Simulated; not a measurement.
```xyz
8
Lattice="3.8728 0.0000 0.0000 0.0000 3.8728 0.0000 0.0000 0.0000 3.8728" Properties=species:S:1:pos:R:3 pbc="T T T"
Ni    0.0000    0.0000    0.0000
Ni    0.0000    1.9364    1.9364
Ni    1.9364    0.0000    1.9364
Ni    1.9364    1.9364    0.0000
O     1.9364    0.0000    0.0000
O     0.0000    1.9364    0.0000
O     0.0000    0.0000    1.9364
O     1.9364    1.9364    1.9364
```

Space group Fm-3m; computed pressure about 91 GPa in this cell; spin-polarised.

The calculation used an electronic-structure code Kohn-Sham DFT of a periodic cell, PBE with D4, DFT+U, built-in PAW.

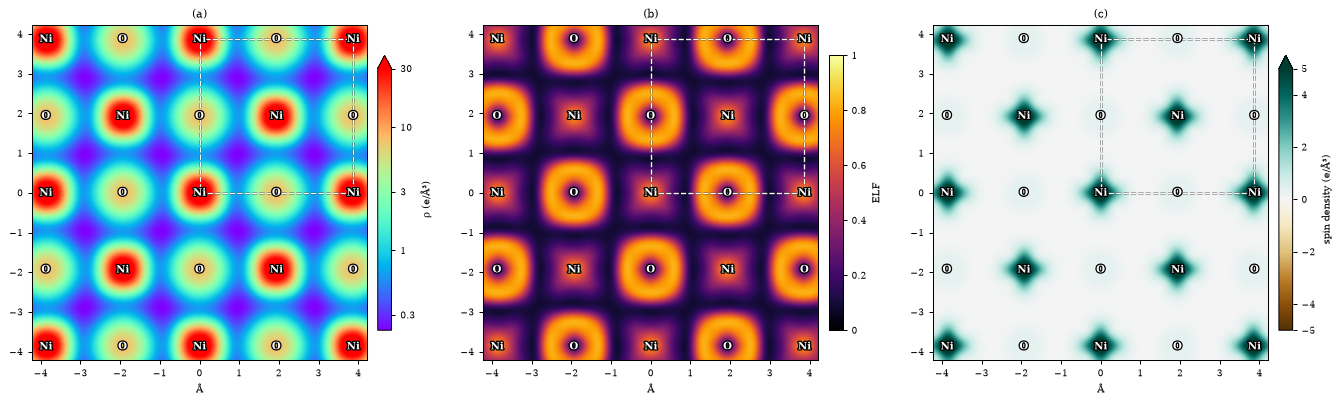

NiO. (a) valence electron density; (b) electron localisation function; (c) magnetisation density (up minus down) on the (010) plane of the calculation cell.

Core electrons are frozen (PAW), and the valence fields are smoothed inside the atomic spheres.

Q: Interpret the plot.

A:
- The section cuts through Ni and O sites.
- Ni–O (1.94 Å): ρ at the midpoint is about 0.64 e/Å³; the ELF peaks at about 0.85 in the valence shell of O, 0.6 Å from its nucleus, and is about 0.15 at the midpoint (no localised pair shows between them).
- Between the atoms the lowest density in this plane is 0.23 e/Å³.
- The features right at Ni lie inside the PAW spheres, where the map follows smoothed inner orbitals and isn't to be read closely.
- The spin density sits on Ni: +1.6 μB (×2) and −1.6 μB (×2) in one cell of 8 atoms, with smaller moments on O (±0.10 μB): antiferromagnetic in this solution, which needn't be the ground state, with some nearest magnetic neighbours parallel and some opposed. The cell of the calculation (8 atoms) carries 0.0 μB of net spin moment.

The run behind this (8 atoms in its input) took 32 s of wall time on 2 threads of Arm Neoverse V1. The host was shared, so the time is rough. The program was a development build.
